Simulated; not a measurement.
## Geometry relaxation of CH7BF2Si (part 1 of 2)

CH7BF2Si, computed with RKS PBE0-D4/def2-TZVP.

The geometry is a transition state displaced along its imaginary mode. The reaction was set up to form B1–Si6 and C2–H5 and to break B1–C2 and H5–Si6 (atoms counted from 1 in the order of the input); sticks are drawn by distance alone. Figures and captions count atoms from 1; the log counts them from 0 in places.

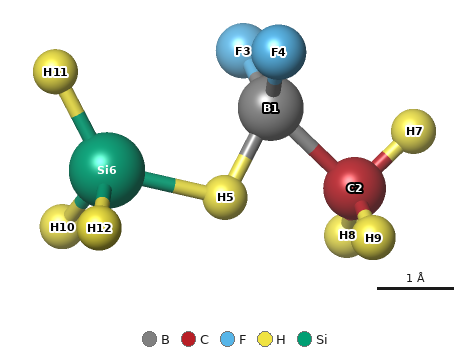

**Figure 1.** The input geometry (ball-and-stick view, seen at a tilt; atoms are numbered from 1 in the order of the input).

## Summary

```json
{"quantity": "outcome", "value": "converged"}
{"quantity": "total energy", "value": "−15134.5256 eV"}
{"quantity": "mean-field energy", "value": "−15134.3747 eV"}
{"quantity": "dispersion energy", "value": "−0.1510 eV"}
{"quantity": "SCF solution under orbital rotations", "value": "stable"}
{"quantity": "largest force (length of the vector) at the end", "value": "0.003 eV/Å"}
{"quantity": "dipole moment", "value": "1.48 D"}
{"quantity": "hardware", "value": "8 threads of AMD EPYC, 31 GiB of memory available, shared host"}
{"quantity": "wall time", "value": "34 s (CPU time 3.8 min)"}
{"quantity": "peak memory", "value": "0.54 GiB"}
```

## Input
```yaml
crystal:
  periodic: [false, false, false]
  atoms:
    - {symbol: B, position_ang: [-0.391173, -0.184261, -0.696086]}
    - {symbol: C, position_ang: [0.779440, 0.645392, -1.322060]}
    - {symbol: F, position_ang: [-0.382699, -1.554140, -0.969677]}
    - {symbol: F, position_ang: [-1.659629, 0.395200, -0.767726]}
    - {symbol: H, position_ang: [0.368138, 0.208268, 0.339382]}
    - {symbol: Si, position_ang: [-0.371652, -0.414242, 1.666953]}
    - {symbol: H, position_ang: [0.403642, 0.518105, -2.349256]}
    - {symbol: H, position_ang: [1.791382, 0.218082, -1.221999]}
    - {symbol: H, position_ang: [0.824695, 1.713465, -1.055930]}
    - {symbol: H, position_ang: [0.787056, -1.168079, 2.187443]}
    - {symbol: H, position_ang: [-1.606391, -1.237619, 1.795680]}
    - {symbol: H, position_ang: [-0.542810, 0.859631, 2.393276]}
basis:
  gaussian: {orbitals: def2-TZVP}
hamiltonian: {xc: pbe0, dispersion: d4}
relax: {f_tol: 0.005, max_steps: 200}
```

Run as:
```bash
dft run in.yaml --threads 8 --pin off --events-out ev --progress --plain --max-ram 19148MiB
```

## Log
```
Functional definition: PBE0
  name "PBE0"
  cite "Adamo & Barone, J. Chem. Phys. 110, 6158 (1999) doi:10.1063/1.478522"
  cite "Perdew, Burke & Ernzerhof, Phys. Rev. Lett. 77, 3865 (1996) doi:10.1103/PhysRevLett.77.3865"
  parent pbe
  parameter a = 0.25
  parameter kappa = 0.804
  parameter beta = 0.06672455060314922
  exchange = (1 - a)*pbe_x(kappa = kappa, mu = beta*pi^2/3) + a*exact_x
  correlation = pbe_c(beta = beta)
1237 factors; their error is unknown
mean field evaluation 1: about -15126.3739 eV, gradient 5.7e1 eV
mean field evaluation 2: about -15122.7761 eV, gradient 6.9e1 eV
mean field evaluation 4: about -15132.7753 eV, gradient 2.9e0 eV
mean field evaluation 8: about -15132.7944 eV, gradient 1.9e-2 eV
mean field evaluation 16: about -15132.8432 eV, gradient 1.5e-4 eV
mean field -15132.84321646 eV, -556.1217307955 hartree, gradient 1.8e-5 eV, S^2 0.000000; 0 other end points of the search recorded, 0 dependent functions left out
the calculation of the forces begins
reference -15132.84325239 eV, -556.1217321156 hartree; 25, 25 occupied and 178, 178 virtual orbitals, 1237 factors
relax step   1: F+E_penalty+E_count = -15133.02373686 eV  Δ(F+E_penalty+E_count) = +0.000e0 eV  max|allowed force component| = 1.598e0 eV/Å  Δτ_max = 0.0000 Å  (28 SCF iters, accepted)
these checks for a lower state are left out or cut short: starts, cluster_reference, orbital_swaps, neighbouring_geometries, increment
1237 factors; their error is unknown
mean field -15133.52004417 eV, -556.1466037550 hartree, gradient 1.7e-5 eV, S^2 0.000000; 0 other end points of the search recorded, 0 dependent functions left out
[... from here on the field's lines of each further geometry are left out, up to the last ...]
relax step   2: F+E_penalty+E_count = -15133.69778153 eV  Δ(F+E_penalty+E_count) = -6.740e-1 eV  max|allowed force component| = 1.786e0 eV/Å  Δτ_max = 0.1969 Å  (35 SCF iters, accepted)
relax step   3: F+E_penalty+E_count = -15134.02727557 eV  Δ(F+E_penalty+E_count) = -3.295e-1 eV  max|allowed force component| = 1.356e0 eV/Å  Δτ_max = 0.1958 Å  (29 SCF iters, accepted)
relax step   4: F+E_penalty+E_count = -15134.19740257 eV  Δ(F+E_penalty+E_count) = -1.701e-1 eV  max|allowed force component| = 1.051e0 eV/Å  Δτ_max = 0.2000 Å  (35 SCF iters, accepted)
relax step   5: F+E_penalty+E_count = -15134.41125225 eV  Δ(F+E_penalty+E_count) = -2.138e-1 eV  max|allowed force component| = 5.310e-1 eV/Å  Δτ_max = 0.1975 Å  (30 SCF iters, accepted)
relax step   6: F+E_penalty+E_count = -15134.44482463 eV  Δ(F+E_penalty+E_count) = -3.357e-2 eV  max|allowed force component| = 8.564e-1 eV/Å  Δτ_max = 0.1937 Å  (29 SCF iters, accepted)
relax step   7: F+E_penalty+E_count = -15134.45279874 eV  Δ(F+E_penalty+E_count) = -7.974e-3 eV  max|allowed force component| = 1.043e0 eV/Å  Δτ_max = 0.1386 Å  (29 SCF iters, accepted)
relax step   8: F+E_penalty+E_count = -15134.51369619 eV  Δ(F+E_penalty+E_count) = -6.090e-2 eV  max|allowed force component| = 2.865e-1 eV/Å  Δτ_max = 0.1996 Å  (29 SCF iters, accepted)
relax step   9: F+E_penalty+E_count = -15134.51913867 eV  Δ(F+E_penalty+E_count) = -5.442e-3 eV  max|allowed force component| = 8.073e-2 eV/Å  Δτ_max = 0.0533 Å  (29 SCF iters, accepted)
relax step  10: F+E_penalty+E_count = -15134.52157150 eV  Δ(F+E_penalty+E_count) = -2.433e-3 eV  max|allowed force component| = 1.070e-1 eV/Å  Δτ_max = 0.0487 Å  (29 SCF iters, accepted)
relax step  11: F+E_penalty+E_count = -15134.52353084 eV  Δ(F+E_penalty+E_count) = -1.959e-3 eV  max|allowed force component| = 9.588e-2 eV/Å  Δτ_max = 0.0591 Å  (29 SCF iters, accepted)
relax step  12: F+E_penalty+E_count = -15134.52457759 eV  Δ(F+E_penalty+E_count) = -1.047e-3 eV  max|allowed force component| = 1.120e-1 eV/Å  Δτ_max = 0.0699 Å  (29 SCF iters, accepted)
relax step  13: F+E_penalty+E_count = -15134.52509932 eV  Δ(F+E_penalty+E_count) = -5.217e-4 eV  max|allowed force component| = 6.901e-2 eV/Å  Δτ_max = 0.0159 Å  (30 SCF iters, accepted)
relax step  14: F+E_penalty+E_count = -15134.52547132 eV  Δ(F+E_penalty+E_count) = -3.720e-4 eV  max|allowed force component| = 3.704e-2 eV/Å  Δτ_max = 0.0379 Å  (30 SCF iters, accepted)
relax step  15: F+E_penalty+E_count = -15134.52557509 eV  Δ(F+E_penalty+E_count) = -1.038e-4 eV  max|allowed force component| = 1.461e-2 eV/Å  Δτ_max = 0.0189 Å  (30 SCF iters, accepted)
relax step  16: F+E_penalty+E_count = -15134.52560057 eV  Δ(F+E_penalty+E_count) = -2.549e-5 eV  max|allowed force component| = 6.189e-3 eV/Å  Δτ_max = 0.0060 Å  (24 SCF iters, accepted)
the calculation of the forces begins
reference -15134.37468097 eV, -556.1780110780 hartree; 25, 25 occupied and 178, 178 virtual orbitals, 1237 factors
relax step  17: F+E_penalty+E_count = -15134.52560580 eV  Δ(F+E_penalty+E_count) = -5.226e-6 eV  max|allowed force component| = 2.158e-3 eV/Å  Δτ_max = 0.0046 Å  (22 SCF iters, accepted)
```

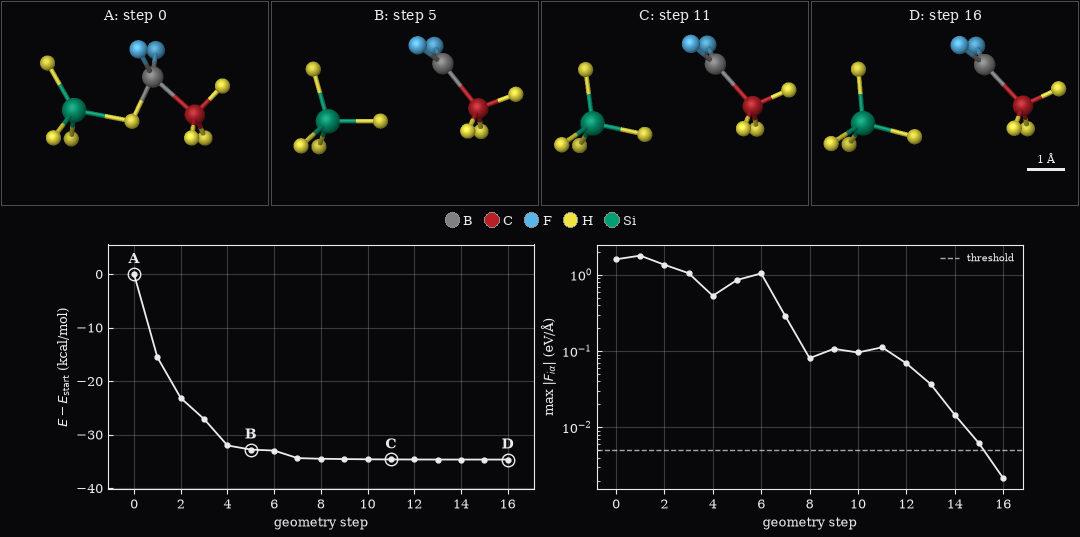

**Figure 2.** Frames of the relaxation (ball-and-stick view, seen at a tilt) above the curves, on which the letters mark them (the first geometry is step 0 here and step 1 in the log).

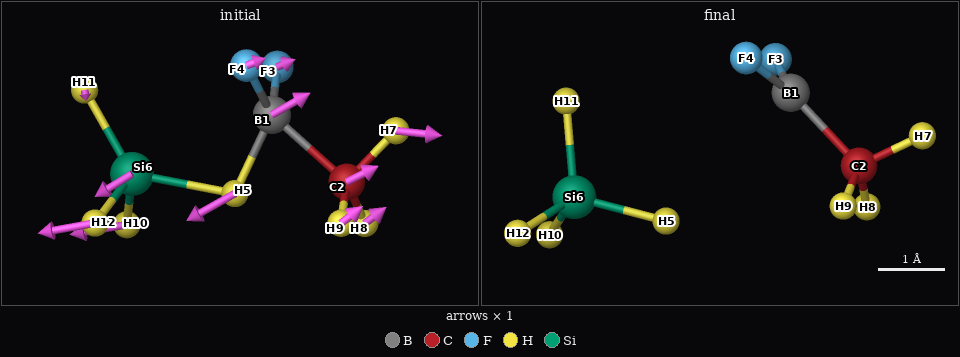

**Figure 3.** Before (left) and after (right) the relaxation, at one scale (ball-and-stick view, seen at a tilt). The pink arrows give the displacements, at true length. After 16 geometry steps the energy has fallen by 34.6 kcal/mol. Largest force component: 1.6 eV/Å at the start, 0.0022 eV/Å at the end. The largest moves after the best rigid fit, 0.92 Å, are those of H10 and H12. By element the largest moves are H 0.92 Å, B 0.70 Å, Si 0.69 Å, C 0.56 Å, F 0.32 Å. Among the contacts that change: B1–H5 1.343 → 2.777 Å, H5–Si6 1.642 → 1.487 Å, B1–F3 1.397 → 1.324 Å, C2–H8 1.103 → 1.091 Å. Bonds break: B1–H5 (1.34 → 2.78 Å). Among the angles that change: H5–Si6–H11 130.7° → 109.4°, B1–C2–H7 93.2° → 108.8°, H5–Si6–H10 97.2° → 108.8°. (Atoms are counted from 1 in the order of the input.)

```
1237 factors; their error is unknown
mean field -15134.37464298 eV, -556.1780096818 hartree, gradient 1.5e-5 eV, S^2 0.000000; 1 other end points of the search recorded, 0 dependent functions left out
the calculation of the forces begins
reference -15134.37468097 eV, -556.1780110780 hartree; 25, 25 occupied and 178, 178 virtual orbitals, 1237 factors
Total energy: -15134.52564379 eV, -556.1835588593 hartree
Atom 0 at    -0.463743    -0.159767    -1.389411 Å, force     0.001171     0.001098    -0.001973 eV/Å
Atom 1 at     0.746922     0.682072    -1.881375 Å, force    -0.000766    -0.000507     0.000829 eV/Å
Atom 2 at    -0.407825    -1.478306    -1.284583 Å, force    -0.001179     0.002158     0.000565 eV/Å
Atom 3 at    -1.629842     0.392018    -1.092026 Å, force     0.001596    -0.002071     0.000153 eV/Å
Atom 4 at     0.457631     0.175145     1.208438 Å, force     0.000559     0.000394    -0.000472 eV/Å
Atom 5 at    -0.280041    -0.425701     2.351697 Å, force    -0.000425    -0.000296     0.000234 eV/Å
Atom 6 at     0.698118     0.765885    -2.973412 Å, force    -0.000250    -0.000317     0.001087 eV/Å
Atom 7 at     1.699149     0.208847    -1.639118 Å, force    -0.000460    -0.000050    -0.000157 eV/Å
Atom 8 at     0.728161     1.696676    -1.481814 Å, force    -0.000245    -0.000404    -0.000255 eV/Å
Atom 9 at     0.622268    -1.364480     3.064017 Å, force     0.000213     0.000022     0.000167 eV/Å
Atom 10 at    -1.469100    -1.151370     1.844497 Å, force    -0.000362    -0.000204    -0.000359 eV/Å
Atom 11 at    -0.701700     0.658783     3.273090 Å, force     0.000147     0.000178     0.000181 eV/Å
Dipole moment:     0.246648     0.168845    -0.074054 e Å
```

## Trajectory as extended XYZ (Å, eV, eV/Å), 17 frames, from step=1 to step=17
```
12
Properties=species:S:1:pos:R:3:forces:R:3 step=1 energy=-15133.02374
B    -0.3912   -0.1843   -0.6961   -1.0018  -0.5845  -0.9255
C     0.7794    0.6454   -1.3221    0.4139   0.3636  -1.2449
F    -0.3827   -1.5541   -0.9697    0.0123   1.0956   0.5320
F    -1.6596    0.3952   -0.7677    1.0409  -0.4803   0.3629
H     0.3681    0.2083    0.3394   -0.9496  -0.7943   1.5984
Si   -0.3717   -0.4142    1.6670    0.3031   0.1230   0.6307
H     0.4036    0.5181   -2.3493    0.6707   0.4692  -0.3650
H     1.7914    0.2181   -1.2220   -0.4803  -0.0096  -0.1476
H     0.8247    1.7135   -1.0559   -0.2243  -0.3651  -0.1794
H     0.7871   -1.1681    2.1874    0.0724  -0.0704   0.0985
H    -1.6064   -1.2376    1.7957    0.1717   0.1630  -0.4836
H    -0.5428    0.8596    2.3933   -0.0290   0.0898   0.1236
12
Properties=species:S:1:pos:R:3:forces:R:3 step=2 energy=-15133.69778
B    -0.3623   -0.1631   -0.7173   -0.7749  -0.3645  -1.4498
C     0.7776    0.6580   -1.4527   -0.2177  -0.0948  -0.5838
F    -0.3692   -1.5366   -0.8803    0.0323   0.7257   0.2382
F    -1.6293    0.3895   -0.6815    0.6838  -0.2829   0.1329
H     0.2923    0.1467    0.4400   -0.2153  -0.3271   1.7865
Si   -0.3581   -0.4180    1.7892   -0.0338  -0.0131  -0.1276
H     0.4852    0.5855   -2.5153    0.2677   0.1576   0.1195
H     1.7769    0.2286   -1.3410   -0.1084  -0.0365  -0.0179
H     0.8150    1.7155   -1.1786   -0.0848  -0.0714  -0.0162
H     0.7653   -1.2110    2.3441   -0.0511   0.0053   0.0027
H    -1.6175   -1.2288    1.6397    0.5180   0.3483  -0.0822
H    -0.5759    0.8336    2.5537   -0.0157  -0.0465  -0.0023
12
Properties=species:S:1:pos:R:3:forces:R:3 step=3 energy=-15134.02728
B    -0.3603   -0.1540   -0.7898   -0.7198  -0.3314  -1.3561
C     0.7675    0.6619   -1.5550   -0.2019  -0.1514   0.2177
F    -0.3704   -1.5180   -0.8624    0.1475   0.5028   0.0702
F    -1.6116    0.3801   -0.6669    0.5243  -0.0713   0.0128
H     0.2158    0.0785    0.6068    0.4537   0.2889   0.0799
Si   -0.3420   -0.4179    1.8867   -0.2207  -0.1761   0.3305
H     0.5652    0.6479   -2.6363   -0.0735  -0.0672   0.1953
H     1.7548    0.2227   -1.4049    0.0437   0.0128   0.0035
H     0.7918    1.7074   -1.2435    0.0275   0.0286   0.0017
H     0.7512   -1.2414    2.4447   -0.0185  -0.0284   0.1278
H    -1.5627   -1.1854    1.5649    0.0581   0.0184   0.1901
H    -0.5993    0.8179    2.6557   -0.0203  -0.0257   0.1265
12
Properties=species:S:1:pos:R:3:forces:R:3 step=4 energy=-15134.19740
B    -0.4389   -0.1869   -0.9708    1.0515   0.7681  -0.7146
C     0.7632    0.6586   -1.5491   -0.2233  -0.1375  -0.0844
F    -0.3739   -1.5061   -0.9934   -0.3144  -0.7269  -0.0867
F    -1.6141    0.3910   -0.7968   -0.7907   0.0091  -0.0109
H     0.1470    0.0343    0.5925    0.3717   0.1806   0.6041
Si   -0.3085   -0.4017    1.9420   -0.0429  -0.0343   0.0486
H     0.6263    0.6871   -2.6360    0.0528   0.0430  -0.0821
H     1.7365    0.2060   -1.3601    0.0017  -0.0451   0.0291
H     0.7710    1.6909   -1.1997   -0.0402   0.0129   0.0354
H     0.7819   -1.2114    2.5313   -0.0169  -0.0459   0.0414
H    -1.5403   -1.1841    1.7008   -0.0047  -0.0207   0.1751
H    -0.5502    0.8222    2.7393   -0.0447  -0.0034   0.0448
```
